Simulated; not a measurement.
System: zincblende ZnSe, space group F-43m (No. 216), 2 atoms in the primitive cell, in a cell relaxed beforehand; cubic a = 5.666 Å. Here all lengths are changed by ±0.5 %, and the atoms are carried along without relaxing. Computed with an electronic-structure code: r2SCAN, built-in PAW set, no spin polarisation, no spin-orbit coupling, 8×8×8 k mesh, 500 eV cutoff.

Unstrained, the conduction levels that are followed lie 1.87 eV (Γ), 3.05 eV (L) and 3.34 eV (X) above the valence top at Γ.

> How will the band edges respond?

For each 1 % of strain: −129 meV at Γ, −57 meV at L and +66 meV at X. Over dlnV = 3 % that gives deformation potentials of −4.3 eV at Γ, −1.9 eV at L and +2.2 eV at X, against the valence top.

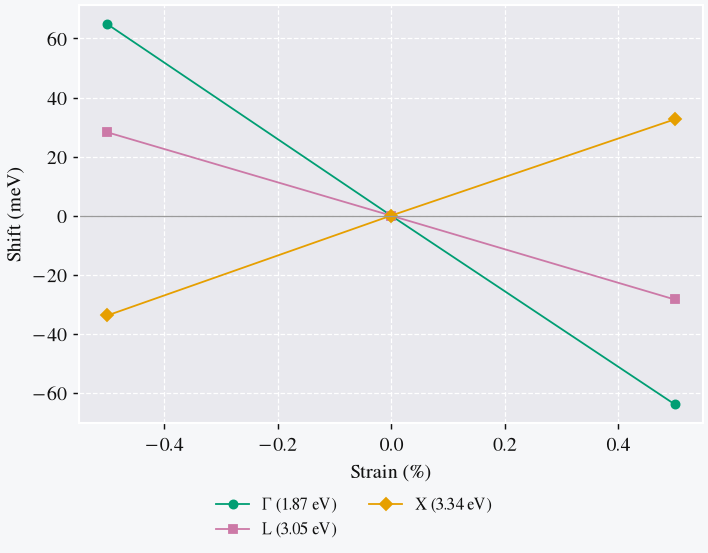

Shifts of the lowest conduction level at the points named, against the centre of the valence top at Γ (unstrained energies in the legend).

Spin-orbit coupling is left out, which matters for Se. The PAW data sets were made with another functional. LDA, GGA and most meta-GGA functionals understate gaps.

Time and hardware: 3 timed runs behind this (inputs of 2 atoms) took 7.7 to 7.8 s of wall time each, on one thread of Arm Neoverse V1. Launch command: `dft run input.yaml --threads 1 --pin off --max-ram 3072MiB --backend cpu --events-out ev --progress --plain --runs-dir out`. The hosts were shared, so the times are rough. The program was a development build.
